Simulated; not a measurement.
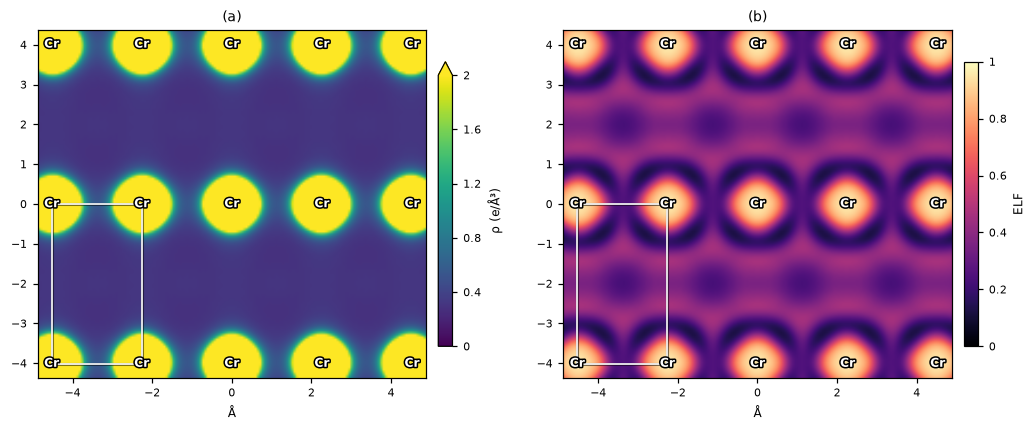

Figure. Cr. (a) valence charge density (pseudo); (b) ELF on the (010) plane of the conventional cell.

Space group Cmcm; a structure from a database of computed crystals, not necessarily the ambient phase; computed pressure about 9 GPa in this cell; the program warned that a starting moment wasn't kept; spin-polarised, but the moments vanished.

All numbers below come from Kohn-Sham DFT of a periodic cell, PBEsol, built-in PAW.

In a PAW calculation such maps are meaningful between the atoms, not at the nuclei.

### What do the fields say about this system?

Atoms in the plane: Cr. Cr–Cr (2.26 Å): the density is about 0.54 e/Å³ at the midpoint; the ELF is about 0.25 at the midpoint (no shared electron pair shows on this line). Between the atoms the lowest density in this plane is 0.28 e/Å³. The features right at Cr lie inside the PAW spheres, where the map follows smoothed inner orbitals and isn't to be read closely.

### Does the calculation make it a metal, or give it a gap?

It is metallic or semimetallic at this level of theory: no gap opens.

Time and hardware: a run of the PBEsol single point behind this (2 atoms in its input) took 18 s (wall time) on one thread of Intel Xeon at 2.3 GHz, with a peak memory of 0.49 GiB. The host was shared, so the time is rough. The program was a development build.
